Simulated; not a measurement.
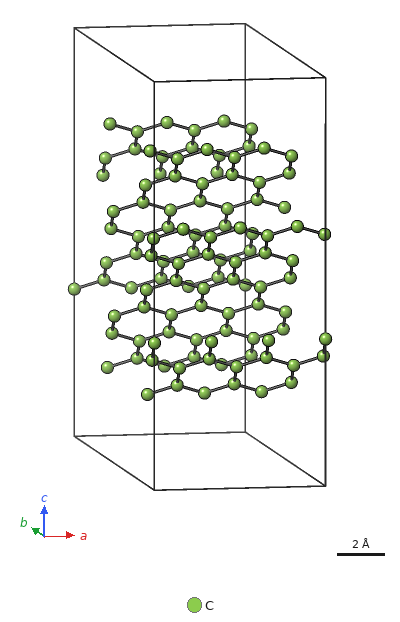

**Figure 1.** The input geometry (ball-and-stick view of the 3 × 2 repeat of the cell, with the vacuum cut short, seen slightly off an axis). An atom can appear more than once, as a periodic image. Near neighbours in the periodic cell (some may lie outside the picture): C has 2 C at 1.42 Å; C has 3 C at 1.42 Å.

C: geometry relaxation (part 1 of 2)

C (slab, 16 atoms in the cell), computed with DFT PBE, scalar-relativistic, plane waves, PAW, no spin polarisation.

The structure derives from a Materials Project entry. The input holds or restrains some coordinates. Forces given for the steps count only the free coordinates. It belongs to a series of runs on one base structure; here: clean surface, atoms relaxed.

Input file:
```yaml
crystal:
  lattice:
    - [2.45656488, 0.0, 0.0]
    - [-1.22828244, 4.95626764, 0.0]
    - [0.0, 0.0, 28.0259219309]
  atoms:
    - { symbol: C, position: [0.29753621, 0.59507241, 0.3032906472] }
    - { symbol: C, position: [0.74697798, 0.49395596, 0.3211873952] }
    - { symbol: C, position: [0.6457076, 0.29141521, 0.356936647] }
    - { symbol: C, position: [0.09514938, 0.19029875, 0.3748333847] }
    - { symbol: C, position: [0.993879, 0.987758, 0.4105826365] }
    - { symbol: C, position: [0.44332077, 0.88664154, 0.4284793846] }
    - { symbol: C, position: [0.34205039, 0.68410079, 0.464228626] }
    - { symbol: C, position: [0.79149217, 0.58298433, 0.4821253741] }
    - { symbol: C, position: [0.69022179, 0.38044358, 0.5178746259] }
    - { symbol: C, position: [0.13966356, 0.27932712, 0.535771374] }
    - { symbol: C, position: [0.03839318, 0.07678637, 0.5715206154] }
    - { symbol: C, position: [0.48783496, 0.97566991, 0.5894173635] }
    - { symbol: C, position: [0.38656458, 0.77312916, 0.6251666153] }
    - { symbol: C, position: [0.83600635, 0.67201271, 0.643063353] }
    - { symbol: C, position: [0.73473598, 0.46947195, 0.6788126048] }
    - { symbol: C, position: [0.18417775, 0.3683555, 0.6967093528] }
basis:
  ecutwfc: 600.0
  fft_grid_basis: typed
kpoints:
  mp_grid: { grid: [11, 5, 1] }
hamiltonian:
  xc: pbe
scf:
  occupations: { method: gaussian, width: 0.1 }
output:
  forces: true
  eigenvalues: true
efield:
  axis: 3
  dipole_correction: true
  ramp_width: 0.04
relax:
  adjacent_minimum: "off"
  f_tol: 0.04
  max_steps: 40
  constraints: [{ sites: [0, 1, 2, 3, 4, 5, 6, 7] }]
```

Launched with:
```bash
dft run input.yaml --threads 2 --pin off --max-ram 4423MiB --backend cpu --events-out ev --progress --plain --runs-dir out
```

The program's output:
```
Warning: crystal.symmetry: narrowed to the stabiliser of the k-point mesh — unitary ops 2 → 1; excluded 1 operation that carries a point of the 11×5×1 mesh (shift [0, 0, 0]) off the mesh (the run samples exactly the mesh kpoints.mp_grid names, as under crystal.symmetry.detect: false, and its converged state has the mesh's symmetry, not the crystal's; ε∞, the Born charges and the force constants of a linear response (`dielectric:` by the response, `phonons.method: dfpt`) are averaged over those of the crystal's operations that the state keeps within a tolerance, where `mesh_tensors`, `unaveraged_element` or `gamma_mean_max_change_ev_ang2` stands beside them; a row that `dielectric.field_direction` solves alone is averaged likewise, with nothing beside; a Γ-centred mesh of equal divisions is mapped onto itself by every operation and keeps the whole group, as does a half-shifted one under kpoints.further_shifts: images)
Engine: dft, x86_64-unknown-linux-gnu
Pseudopotentials: kind: paw
Pseudopotential: C, paw, valence charge 4, recommended cutoff 420 eV (normal), C.paw
Functional definition: PBE
  parameter kappa = 0.804
  parameter beta = 0.06672455060314922
  exchange = pbe_x(kappa = kappa, mu = beta*pi^2/3)
  correlation = pbe_c(beta = beta)
Crystal: 16 atoms, lattice volume = 341.227 Å³
Basis set: ecut = 600 eV, 11317 PW (Γ), exchange–correlation on 40×90×450 points (8 copies of the dense FFT grid, shifted against one another)
Bands: 48, of which v1, the nominal top of the filled ones, is band 32 counted from 1 (31 counted from 0)
Symmetry: 1 space group operations
k-points: 28 of 55 (time reversal used)
Non-local potential: C, projectors of the file, l = 0: 2, l = 1: 2, l = 2: 1
PAW form: soft (Blöchl's): semilocal exchange-correlation on the pseudo side does not see the compensation charge
PAW one-centre angular grid: C, 110 points (default); XC on 64 Gauss nodes
Initial density: superposition of atomic densities (neutral atoms: chi_scale 0, normalization atom), corrected by the library's trained network
Initial wavefunctions: pseudopotential atomic-orbital guess
Functional: x = pbe(κ = 0.804, μ = 0.2195149727645171), c = pbe(β = 0.06672455060314922)
SCF iter   1: F=—  HF=-4008.527524 eV  |F-HF|=—  |Δ(HF+E_count)|=         —  Δρ=1.50e-2  dr2=6.50e-1  ethr=1.77e-3  p=-0.000 e·Å  D=-4.43e-9 V/Å  ΔV_dip=0.00 eV  dr2_dipole=6.40e-10  V_vac-E_F(+/−)=6.95/6.95 eV  ⟨swp⟩=13.6  Hψ=9893  notcnv=0  defer=160
efield: sawtooth ramp at fractional position 0.9800 (placed from the atoms, in the widest stretch of the axis that holds none; the zero of the levels goes with the place), width 0.0400; the density the first Hamiltonian is built on has a dipole p = -0.000 e·Å; the dipole correction subtracts the counter field D = -4.43e-9 V/Å, which shifts the + side's vacuum level by +0.00 eV against the − side's; the planar-averaged density in the ramp window peaks in size at 6.0e-6 e/Å³
preconditioner: auto → LDOS  [metal: Δε(μ)=0.065 eV  Ē_g=14.464 eV  σ=0.100 eV  W_gap=0.32  n_scr=48 (ndim 8)  ℏωp=16.1 eV  f_vac=0.527  D(μ)=7.63/eV (n_scr^D=42)  β→1.0]
SCF iter   2: F=—  HF=-4008.448643 eV  |F-HF|=—  |Δ(HF+E_count)|=   7.89e-2  Δρ=9.57e-3  dr2=5.56e-1  ethr=1.02e-3  p=0.000 e·Å  D=1.24e-5 V/Å  ΔV_dip=-0.00 eV  dr2_dipole=2.82e-5  V_vac-E_F(+/−)=6.56/6.56 eV  ⟨swp⟩=3.4  Hψ=2632  notcnv=0  defer=238
SCF iter   3: F=—  HF=-4008.400617 eV  |F-HF|=—  |Δ(HF+E_count)|=   4.80e-2  Δρ=7.24e-3  dr2=2.56e-1  ethr=8.69e-4  p=-0.000 e·Å  D=-1.14e-5 V/Å  ΔV_dip=0.00 eV  dr2_dipole=1.49e-6  V_vac-E_F(+/−)=6.40/6.40 eV  ⟨swp⟩=2.2  Hψ=1422  notcnv=0  defer=238
SCF iter   4: F=—  HF=-4008.402588 eV  |F-HF|=—  |Δ(HF+E_count)|=   1.97e-3  Δρ=5.89e-3  dr2=3.05e-1  ethr=4.00e-4  p=0.000 e·Å  D=1.38e-5 V/Å  ΔV_dip=-0.00 eV  dr2_dipole=2.46e-5  V_vac-E_F(+/−)=6.14/6.14 eV  ⟨swp⟩=2.2  Hψ=2048  notcnv=0  defer=235
SCF iter   5: F=—  HF=-4008.366512 eV  |F-HF|=—  |Δ(HF+E_count)|=   3.61e-2  Δρ=3.37e-3  dr2=8.25e-2  ethr=4.00e-4  p=0.000 e·Å  D=4.39e-6 V/Å  ΔV_dip=-0.00 eV  dr2_dipole=1.02e-5  V_vac-E_F(+/−)=5.97/5.97 eV  ⟨swp⟩=2.2  Hψ=1925  notcnv=0  defer=241
SCF iter   6: F=—  HF=-4008.356014 eV  |F-HF|=—  |Δ(HF+E_count)|=   1.05e-2  Δρ=2.20e-3  dr2=4.02e-2  ethr=1.29e-4  p=0.000 e·Å  D=4.17e-6 V/Å  ΔV_dip=-0.00 eV  dr2_dipole=2.26e-8  V_vac-E_F(+/−)=5.91/5.91 eV  ⟨swp⟩=2.1  Hψ=1959  notcnv=0  defer=242
SCF iter   7: F=—  HF=-4008.347772 eV  |F-HF|=—  |Δ(HF+E_count)|=   8.24e-3  Δρ=1.21e-3  dr2=1.01e-2  ethr=6.27e-5  p=0.000 e·Å  D=8.90e-6 V/Å  ΔV_dip=-0.00 eV  dr2_dipole=3.61e-6  V_vac-E_F(+/−)=5.92/5.92 eV  ⟨swp⟩=2.2  Hψ=1697  notcnv=0  defer=242
SCF iter   8: F=—  HF=-4008.347444 eV  |F-HF|=—  |Δ(HF+E_count)|=   3.28e-4  Δρ=4.18e-4  dr2=1.54e-3  ethr=1.57e-5  p=0.000 e·Å  D=1.09e-5 V/Å  ΔV_dip=-0.00 eV  dr2_dipole=1.15e-5  V_vac-E_F(+/−)=6.04/6.04 eV  ⟨swp⟩=2.2  Hψ=1852  notcnv=0  defer=241
SCF iter   9: F=—  HF=-4008.347908 eV  |F-HF|=—  |Δ(HF+E_count)|=   4.63e-4  Δρ=1.88e-4  dr2=2.31e-4  ethr=2.41e-6  p=0.000 e·Å  D=2.34e-8 V/Å  ΔV_dip=-0.00 eV  dr2_dipole=5.59e-7  V_vac-E_F(+/−)=6.11/6.11 eV  ⟨swp⟩=2.6  Hψ=2072  notcnv=0  defer=241
SCF iter  10: F=—  HF=-4008.347971 eV  |F-HF|=—  |Δ(HF+E_count)|=   6.28e-5  Δρ=1.02e-4  dr2=5.10e-5  ethr=3.61e-7  p=-0.000 e·Å  D=-1.30e-6 V/Å  ΔV_dip=0.00 eV  dr2_dipole=5.92e-8  V_vac-E_F(+/−)=6.14/6.14 eV  ⟨swp⟩=2.2  Hψ=1780  notcnv=0  defer=242
SCF iter  11: F=-4008.347987 eV  HF=-4008.347989 eV  |F-HF|=2.04e-6  |Δ(HF+E_count)|=   1.84e-5  Δρ=6.26e-5  dr2=1.36e-5  ethr=6.25e-8  p=-0.000 e·Å  D=-1.57e-6 V/Å  ΔV_dip=0.00 eV  dr2_dipole=9.21e-9  V_vac-E_F(+/−)=6.15/6.15 eV  ⟨swp⟩=25.5  Hψ=9630  notcnv=0
SCF 1 converged in 11 iterations: F = -4008.347987 eV  dr2 = 1.36e-5
  greatest PAW one-centre occupation: 0.700 electrons in one spin orbital (limit 2), on the C atom at site 0 (counted from 0), in its partial waves of l = 0
relax step   1: F+E_penalty+E_count = -4008.34798697 eV  Δ(F+E_penalty+E_count) = +0.000e0 eV  max|allowed force component| = 1.883e0 eV/Å  Δτ_max = 0.0000 Å  (11 SCF iters, dr2 threshold 4.00e-5 eV, accepted)
Initial density: handed on by an earlier stage of this run
Initial wavefunctions: those handed on with the density
SCF iter   1: F=—  HF=-4008.831167 eV  |F-HF|=—  |Δ(HF+E_count)|=         —  Δρ=2.38e-2  dr2=2.57e0  ethr=3.10e-3  p=-0.000 e·Å  D=-1.57e-6 V/Å  ΔV_dip=0.00 eV  dr2_dipole=9.41e-1  V_vac-E_F(+/−)=6.17/6.17 eV  ⟨swp⟩=4.3  Hψ=4333  notcnv=0  defer=88
efield: sawtooth ramp at fractional position 0.9800 (handed on by an earlier solve), width 0.0400; the density the first Hamiltonian is built on has a dipole p = -0.000 e·Å; the dipole correction subtracts the counter field D = -1.57e-6 V/Å, which shifts the + side's vacuum level by +0.00 eV against the − side's; the planar-averaged density in the ramp window peaks in size at 1.0e-7 e/Å³
preconditioner: auto → LDOS  [metal: Δε(μ)=0.016 eV  Ē_g=14.447 eV  σ=0.100 eV  W_gap=0.09  n_scr=48 (ndim 8)  ℏωp=16.1 eV  f_vac=0.523  D(μ)=9.82/eV (n_scr^D=54)  β→1.0]
SCF iter   2: F=—  HF=-4008.734095 eV  |F-HF|=—  |Δ(HF+E_count)|=   9.71e-2  Δρ=1.44e-2  dr2=1.39e0  ethr=3.10e-3  p=-0.007 e·Å  D=-3.78e-3 V/Å  ΔV_dip=0.11 eV  dr2_dipole=1.18e-2  V_vac-E_F(+/−)=6.28/6.17 eV  ⟨swp⟩=3.0  Hψ=2500  notcnv=0  defer=255
SCF iter   3: F=—  HF=-4008.416242 eV  |F-HF|=—  |Δ(HF+E_count)|=   3.18e-1  Δρ=2.54e-3  dr2=2.87e-2  ethr=2.17e-3  p=-0.000 e·Å  D=-1.07e-4 V/Å  ΔV_dip=0.00 eV  dr2_dipole=7.73e-3  V_vac-E_F(+/−)=6.16/6.15 eV  ⟨swp⟩=2.0  Hψ=1781  notcnv=0  defer=255
SCF iter   4: F=—  HF=-4008.413758 eV  |F-HF|=—  |Δ(HF+E_count)|=   2.48e-3  Δρ=1.36e-3  dr2=4.28e-2  ethr=4.49e-5  p=0.003 e·Å  D=1.45e-3 V/Å  ΔV_dip=-0.04 eV  dr2_dipole=2.45e-2  V_vac-E_F(+/−)=6.12/6.16 eV  ⟨swp⟩=2.0  Hψ=2174  notcnv=0  defer=253
SCF iter   5: F=—  HF=-4008.413373 eV  |F-HF|=—  |Δ(HF+E_count)|=   3.85e-4  Δρ=7.80e-4  dr2=1.60e-2  ethr=4.49e-5  p=0.005 e·Å  D=2.59e-3 V/Å  ΔV_dip=-0.07 eV  dr2_dipole=9.25e-3  V_vac-E_F(+/−)=6.08/6.16 eV  ⟨swp⟩=1.0  Hψ=1091  notcnv=0  defer=253
SCF iter   6: F=—  HF=-4008.413268 eV  |F-HF|=—  |Δ(HF+E_count)|=   1.04e-4  Δρ=3.18e-4  dr2=3.15e-4  ethr=2.51e-5  p=0.008 e·Å  D=4.39e-3 V/Å  ΔV_dip=-0.12 eV  dr2_dipole=3.55e-7  V_vac-E_F(+/−)=6.03/6.15 eV  ⟨swp⟩=1.0  Hψ=1092  notcnv=0  defer=253
SCF iter   7: F=—  HF=-4008.413250 eV  |F-HF|=—  |Δ(HF+E_count)|=   1.86e-5  Δρ=1.17e-4  dr2=8.76e-5  ethr=1.56e-7  p=0.009 e·Å  D=4.75e-3 V/Å  ΔV_dip=-0.13 eV  dr2_dipole=3.79e-5  V_vac-E_F(+/−)=6.02/6.15 eV  ⟨swp⟩=20.4  Hψ=9515  notcnv=0
SCF iter   8: F=-4008.413236 eV  HF=-4008.413256 eV  |F-HF|=2.01e-5  |Δ(HF+E_count)|=   6.28e-6  Δρ=8.14e-5  dr2=2.83e-5  ethr=1.37e-7  p=0.009 e·Å  D=4.91e-3 V/Å  ΔV_dip=-0.14 eV  dr2_dipole=2.54e-6  V_vac-E_F(+/−)=6.02/6.15 eV  ⟨swp⟩=12.0  Hψ=5893  notcnv=0
SCF 2 converged in 8 iterations: F = -4008.413236 eV  dr2 = 2.83e-5
[... from here on the iterations of each SCF are left out, up to the last one ...]
relax step   2: F+E_penalty+E_count = -4008.41323612 eV  Δ(F+E_penalty+E_count) = -6.525e-2 eV  max|allowed force component| = 1.089e0 eV/Å  Δτ_max = 0.1903 Å  (8 SCF iters, dr2 threshold 1.00e-4 eV, accepted)
efield: sawtooth ramp at fractional position 0.9800 (handed on by an earlier solve), width 0.0400; the density the first Hamiltonian is built on has a dipole p = 0.009 e·Å; the dipole correction subtracts the counter field D = 4.91e-3 V/Å, which shifts the + side's vacuum level by -0.14 eV against the − side's; the planar-averaged density in the ramp window peaks in size at 1.4e-7 e/Å³
preconditioner: auto → LDOS  [metal: Δε(μ)=0.011 eV  Ē_g=14.440 eV  σ=0.100 eV  W_gap=0.06  n_scr=48 (ndim 8)  ℏωp=16.1 eV  f_vac=0.520  D(μ)=9.95/eV (n_scr^D=54)  β→1.0]
SCF 3 converged in 9 iterations: F = -4008.453674 eV  dr2 = 2.68e-5
relax step   3: F+E_penalty+E_count = -4008.45367386 eV  Δ(F+E_penalty+E_count) = -4.044e-2 eV  max|allowed force component| = 2.490e-1 eV/Å  Δτ_max = 0.1951 Å  (9 SCF iters, dr2 threshold 7.41e-5 eV, accepted)
efield: sawtooth ramp at fractional position 0.9800 (handed on by an earlier solve), width 0.0400; the density the first Hamiltonian is built on has a dipole p = 0.022 e·Å; the dipole correction subtracts the counter field D = 1.18e-2 V/Å, which shifts the + side's vacuum level by -0.33 eV against the − side's; the planar-averaged density in the ramp window peaks in size at 1.8e-7 e/Å³
preconditioner: auto → LDOS  [metal: Δε(μ)=0.040 eV  Ē_g=14.415 eV  σ=0.100 eV  W_gap=0.22  n_scr=48 (ndim 8)  ℏωp=16.1 eV  f_vac=0.517  D(μ)=9.78/eV (n_scr^D=54)  β→1.0]
SCF 4 converged in 11 iterations: F = -4008.460389 eV  dr2 = 6.59e-7
relax step   4: F+E_penalty+E_count = -4008.46038948 eV  Δ(F+E_penalty+E_count) = -6.716e-3 eV  max|allowed force component| = 1.271e-1 eV/Å  Δτ_max = 0.1952 Å  (11 SCF iters, dr2 threshold 3.87e-6 eV, accepted)
efield: sawtooth ramp at fractional position 0.9800 (handed on by an earlier solve), width 0.0400; the density the first Hamiltonian is built on has a dipole p = 0.028 e·Å; the dipole correction subtracts the counter field D = 1.47e-2 V/Å, which shifts the + side's vacuum level by -0.41 eV against the − side's; the planar-averaged density in the ramp window peaks in size at 8.4e-8 e/Å³
preconditioner: auto → LDOS  [metal: Δε(μ)=0.033 eV  Ē_g=14.398 eV  σ=0.100 eV  W_gap=0.18  n_scr=48 (ndim 8)  ℏωp=16.1 eV  f_vac=0.515  D(μ)=9.89/eV (n_scr^D=54)  β→1.0]
SCF 5 converged in 13 iterations: F = -4008.463097 eV  dr2 = 6.77e-8
relax step   5: F+E_penalty+E_count = -4008.46309709 eV  Δ(F+E_penalty+E_count) = -2.708e-3 eV  max|allowed force component| = 2.088e-1 eV/Å  Δτ_max = 0.1531 Å  (13 SCF iters, accepted)
efield: sawtooth ramp at fractional position 0.9800 (handed on by an earlier solve), width 0.0400; the density the first Hamiltonian is built on has a dipole p = 0.027 e·Å; the dipole correction subtracts the counter field D = 1.44e-2 V/Å, which shifts the + side's vacuum level by -0.40 eV against the − side's; the planar-averaged density in the ramp window peaks in size at 9.7e-8 e/Å³
preconditioner: auto → LDOS  [metal: Δε(μ)=0.017 eV  Ē_g=14.382 eV  σ=0.100 eV  W_gap=0.09  n_scr=48 (ndim 8)  ℏωp=16.1 eV  f_vac=0.514  D(μ)=9.87/eV (n_scr^D=54)  β→1.0]
SCF 6 converged in 6 iterations: F = -4008.464421 eV  dr2 = 2.86e-6
relax step   6: F+E_penalty+E_count = -4008.46442096 eV  Δ(F+E_penalty+E_count) = -1.324e-3 eV  max|allowed force component| = 9.117e-2 eV/Å  Δτ_max = 0.0605 Å  (6 SCF iters, dr2 threshold 1.14e-5 eV, accepted)
iter 1 solved again at ethr=1.27e-3 eV; its pass at ethr=3.10e-3 eV (dr2=8.16e-1 eV) is discarded
SCF iter   1: F=—  HF=-4008.558551 eV  |F-HF|=—  |Δ(HF+E_count)|=         —  Δρ=1.18e-2  dr2=8.00e-1  ethr=1.27e-3  p=0.025 e·Å  D=1.35e-2 V/Å  ΔV_dip=-0.38 eV  dr2_dipole=3.96e-1  V_vac-E_F(+/−)=5.79/6.16 eV  ⟨swp⟩=1.0  Hψ=4953  notcnv=0  defer=247
efield: sawtooth ramp at fractional position 0.9800 (handed on by an earlier solve), width 0.0400; the density the first Hamiltonian is built on has a dipole p = 0.025 e·Å; the dipole correction subtracts the counter field D = 1.35e-2 V/Å, which shifts the + side's vacuum level by -0.38 eV against the − side's; the planar-averaged density in the ramp window peaks in size at 1.0e-7 e/Å³
preconditioner: auto → LDOS  [metal: Δε(μ)=0.013 eV  Ē_g=14.379 eV  σ=0.100 eV  W_gap=0.07  n_scr=48 (ndim 8)  ℏωp=16.1 eV  f_vac=0.513  D(μ)=10.02/eV (n_scr^D=54)  β→1.0]
SCF iter   2: F=—  HF=-4008.522526 eV  |F-HF|=—  |Δ(HF+E_count)|=   3.60e-2  Δρ=7.80e-3  dr2=2.25e-1  ethr=1.25e-3  p=0.019 e·Å  D=1.01e-2 V/Å  ΔV_dip=-0.28 eV  dr2_dipole=2.76e-3  V_vac-E_F(+/−)=5.87/6.15 eV  ⟨swp⟩=2.8  Hψ=1849  notcnv=0  defer=247
SCF iter   3: F=—  HF=-4008.466963 eV  |F-HF|=—  |Δ(HF+E_count)|=   5.56e-2  Δρ=1.69e-3  dr2=9.67e-3  ethr=3.52e-4  p=0.022 e·Å  D=1.17e-2 V/Å  ΔV_dip=-0.33 eV  dr2_dipole=2.43e-3  V_vac-E_F(+/−)=5.82/6.15 eV  ⟨swp⟩=2.0  Hψ=1795  notcnv=0  defer=249
SCF iter   4: F=—  HF=-4008.465222 eV  |F-HF|=—  |Δ(HF+E_count)|=   1.74e-3  Δρ=2.73e-4  dr2=1.59e-3  ethr=1.51e-5  p=0.022 e·Å  D=1.17e-2 V/Å  ΔV_dip=-0.33 eV  dr2_dipole=9.60e-4  V_vac-E_F(+/−)=5.82/6.15 eV  ⟨swp⟩=2.3  Hψ=1920  notcnv=0  defer=249
SCF iter   5: F=—  HF=-4008.465229 eV  |F-HF|=—  |Δ(HF+E_count)|=   6.79e-6  Δρ=9.82e-5  dr2=9.54e-5  ethr=2.48e-6  p=0.022 e·Å  D=1.19e-2 V/Å  ΔV_dip=-0.33 eV  dr2_dipole=3.24e-5  V_vac-E_F(+/−)=5.81/6.15 eV  ⟨swp⟩=1.1  Hψ=1112  notcnv=0  defer=249
SCF iter   6: F=—  HF=-4008.465063 eV  |F-HF|=—  |Δ(HF+E_count)|=   1.66e-4  Δρ=4.47e-5  dr2=9.42e-6  ethr=1.49e-7  p=0.023 e·Å  D=1.21e-2 V/Å  ΔV_dip=-0.34 eV  dr2_dipole=1.13e-6  V_vac-E_F(+/−)=5.81/6.15 eV  ⟨swp⟩=2.3  Hψ=1755  notcnv=0  defer=250
SCF iter   7: F=—  HF=-4008.465062 eV  |F-HF|=—  |Δ(HF+E_count)|=   5.31e-7  Δρ=2.06e-5  dr2=3.02e-6  ethr=1.47e-8  p=0.023 e·Å  D=1.23e-2 V/Å  ΔV_dip=-0.34 eV  dr2_dipole=6.53e-7  V_vac-E_F(+/−)=5.80/6.15 eV  ⟨swp⟩=2.0  Hψ=1905  notcnv=0  defer=250
SCF iter   8: F=—  HF=-4008.465062 eV  |F-HF|=—  |Δ(HF+E_count)|=   2.08e-7  Δρ=1.07e-5  dr2=9.69e-7  ethr=4.71e-9  p=0.023 e·Å  D=1.23e-2 V/Å  ΔV_dip=-0.35 eV  dr2_dipole=5.85e-8  V_vac-E_F(+/−)=5.80/6.15 eV  ⟨swp⟩=2.0  Hψ=1639  notcnv=0  defer=250
SCF iter   9: F=—  HF=-4008.465062 eV  |F-HF|=—  |Δ(HF+E_count)|=   1.32e-7  Δρ=6.52e-6  dr2=3.42e-7  ethr=1.51e-9  p=0.023 e·Å  D=1.24e-2 V/Å  ΔV_dip=-0.35 eV  dr2_dipole=7.69e-8  V_vac-E_F(+/−)=5.80/6.15 eV  ⟨swp⟩=2.8  Hψ=1857  notcnv=0  defer=250
SCF iter  10: F=—  HF=-4008.465062 eV  |F-HF|=—  |Δ(HF+E_count)|=   5.88e-9  Δρ=4.13e-6  dr2=1.09e-7  ethr=5.35e-10  p=0.023 e·Å  D=1.24e-2 V/Å  ΔV_dip=-0.35 eV  dr2_dipole=1.94e-9  V_vac-E_F(+/−)=5.80/6.15 eV  ⟨swp⟩=2.1  Hψ=1336  notcnv=0  defer=250
SCF iter  11: F=-4008.465062 eV  HF=-4008.465062 eV  |F-HF|=2.16e-8  |Δ(HF+E_count)|=   7.41e-9  Δρ=2.86e-6  dr2=4.64e-8  ethr=1.56e-10  p=0.023 e·Å  D=1.24e-2 V/Å  ΔV_dip=-0.35 eV  dr2_dipole=1.07e-9  V_vac-E_F(+/−)=5.80/6.15 eV  ⟨swp⟩=18.5  Hψ=7321  notcnv=0
SCF 7 converged in 11 iterations: F = -4008.465062 eV  dr2 = 4.64e-8
relax step   7: F+E_penalty+E_count = -4008.46506238 eV  Δ(F+E_penalty+E_count) = -6.414e-4 eV  max|allowed force component| = 1.649e-2 eV/Å  Δτ_max = 0.1008 Å  (11 SCF iters, accepted)
```

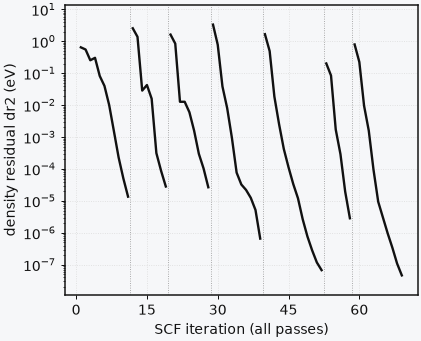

**Figure 2.** Convergence of the self-consistent field: density residual dr2 against the SCF iteration. The dotted lines part the SCF passes of the relaxation: geometry steps, rejected trials and re-solves on a re-selected basis. The 7 passes take 6 to 13 iterations each, 69 in all.

Run time: the PBE relaxation behind this (16 atoms in its input) took 4 min of wall time on 2 threads of Intel Xeon 6975P-C (Granite Rapids), with a peak memory of 1.2 GiB. The host was shared, so the time is rough. The program was a development build.
